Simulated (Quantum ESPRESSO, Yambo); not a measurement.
Related calculations, starting from TiO2 (Rutile).

```
Ti O
1.0
     4.59220    0.00000    0.00000
     0.00000    4.59220    0.00000
     0.00000    0.00000    2.95740
Ti O
2 4
Direct
  0.00000 0.00000 0.00000
  0.50000 0.50000 0.50000
  0.30496 0.30496 0.00000
  0.19504 0.80496 0.50000
  0.69504 0.69504 0.00000
  0.80496 0.19504 0.50000
```

The cell and positions come from the Crystallography Open Database and are kept as given unless a step says otherwise.

Gaps on the mesh. One mesh (4×4×4), Godby-Needs plasmon pole, 165 bands in every cell; hydrostatic strain per length. Fractional positions are the same in all cells, though this structure has free coordinates, so these are clamped-ion slopes. Program: Yambo 5.3.0.

```tsv
run	strain (%)	PBE gap (eV)	G0W0 gap (eV)
-2 %	-2	2.070	3.589
-1 %	-1	1.993	3.472
+0 %	0	1.917	3.354
+2 %	2	1.767	3.120
```

**Question.** Fit the last column against the strain by a parabola and predict the withheld run, +1 % (strain = 1). How good is the prediction?

A parabola y = a + b x + c x² by least squares on 4 rows; the slopes between neighbouring rows, -0.1175, -0.1175 and -0.1171 eV per %, show how far the series bends.

G0W0: 3.354 −0.1173 x +0.00009 x² eV, with an r.m.s. residual of 0.000 eV. It predicts 3.237 eV; the run gave 3.237 eV, a miss of +0.000 eV, 0 % of the range of the series. The prediction is good.

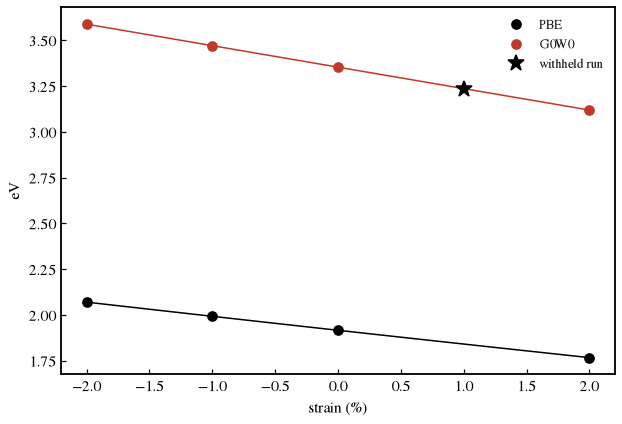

The fit and the withheld run.

At zero strain the slopes are −76 (PBE) and −117 (G0W0) meV per %. A change of 1 % in length is 3 % in volume, so the volume deformation potential of this gap is -3.91 eV in G0W0.

Limits: not at the basis limit; coarse k mesh.

Wall times in the study that this comes from, which may hold more runs than are used here (PBE, TiO2, 6 atoms, cutoff 76 Ry), on shared hosts:

| program | run | k-mesh | bands | screening cutoff | frequencies | hardware | runs | wall time |
| --- | --- | --- | --- | --- | --- | --- | --- | --- |
| Quantum ESPRESSO's pw.x | SCF | 4×4×8 | – | – | – | 4 MPI ranks of Arm Neoverse V1 | 4 | 33 to 38 s each |
| Quantum ESPRESSO's pw.x | states at fixed density | 4×4×4 | 165 | – | – | 4 MPI ranks of Arm Neoverse V1 | 5 | 40 to 46 s each |
| Quantum ESPRESSO's pw.x | SCF | 4×4×6 | – | – | – | 4 MPI ranks of Arm Neoverse V1 | 1 | 33 s |

Each time is that of one step. Some steps read the files of earlier runs, which need not all be listed here.

[Paths, hosts, dates, memory and timing lines, banners, echoed tables and standing remarks are left out of the program output.]

[Logs are printed without paths, hosts, clocks, repeated set-up lines and the standing remarks that a program may print on its own settings, such as how far it seeks lower states.]

[Runs of the session that timed out or met a known fault of the program may be left out.]

[Hosts, paths, dates, database ids (printed as entryN), source tags and the programs' standing remarks are cut or masked in the printed files.]

[This study's Quantum ESPRESSO runs used version 7.5.]
